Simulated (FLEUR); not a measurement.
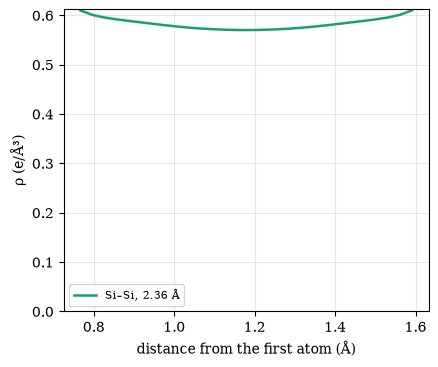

Figure. Si. Electron density along straight lines between neighbouring atoms. The curves leave out the atomic cores.

Space group Fd-3m; a structure from a database of computed crystals, not necessarily the ambient phase.

All numbers below come from FLEUR MaX-R8.1 (later development tree), FLEUR Kohn-Sham DFT of a periodic cell, PBE, all-electron.

### What can be read from the curves?

Si–Si (2.36 Å): ρ is about 0.57 e/Å³ halfway.

Run time: the PBE band structure behind this (2 atoms in its input) took 14 s on one thread of Arm Neoverse V1. The host was shared with other jobs, which can slow a run.
